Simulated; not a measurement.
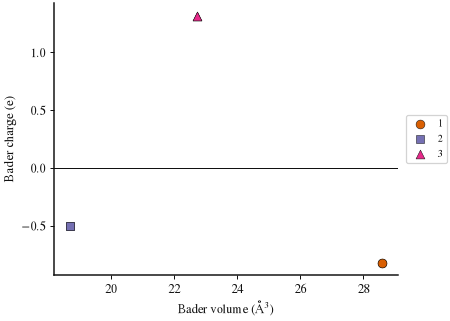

Bader charges of the atoms (positive: electrons lost), against the volumes of their basins.

Structure: CeCuSn, space group P6_3/mmc, 6 atoms in the cell, a database entry, rescaled; a = 4.55 Å, b = 4.55 Å, c = 7.81 Å, α = 90.00°, β = 90.00°, γ = 120.00°.

Level of theory: DFT with PBE, PAW plane waves, spin-polarised, 6×6×3 k mesh.

### Which number is which element?

1 is Sn; 2 is Cu; 3 is Ce. The Bader charges are Ce +1.32 e, Cu −0.50 e and Sn −0.82 e.

The run may have settled in a state above the lowest, so this need not be the ground state.

Timing: the run behind this (6 atoms in its input) took 2.3 min of wall time on one thread (processor not recorded). The program was a development build.
